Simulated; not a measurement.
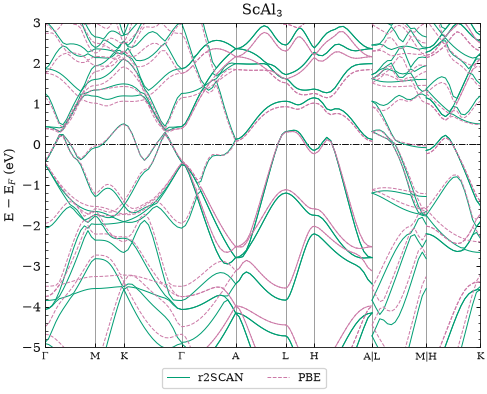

Band structures of ScAl₃, space group P6_3/mmc, 8 atoms in the cell, by two methods on the same cell. Each is counted from its own Fermi level.

What changes from one method to the other?

Answer. Both give a metal. The 7 bands that come within 1 eV of the Fermi level differ by 0.10 eV on average and by 0.29 eV at most (between Γ and A).

Settings. r2SCAN: DFT r2SCAN, scalar-relativistic, plane waves, PAW, no spin polarisation, 6×6×8 k mesh, 500 eV cutoff. PBE: DFT PBE, scalar-relativistic, plane waves, PAW, no spin polarisation, 6×6×8 k mesh, 420 eV cutoff.

The structure is an invented one, so it need not be a known or stable phase.

Time and hardware: of two timed runs behind this, the shorter took 2.7 min of wall time and the longer 3 min, on one thread of Intel Xeon Platinum 8259CL (Skylake/Cascade Lake). Shared hosts; development build.
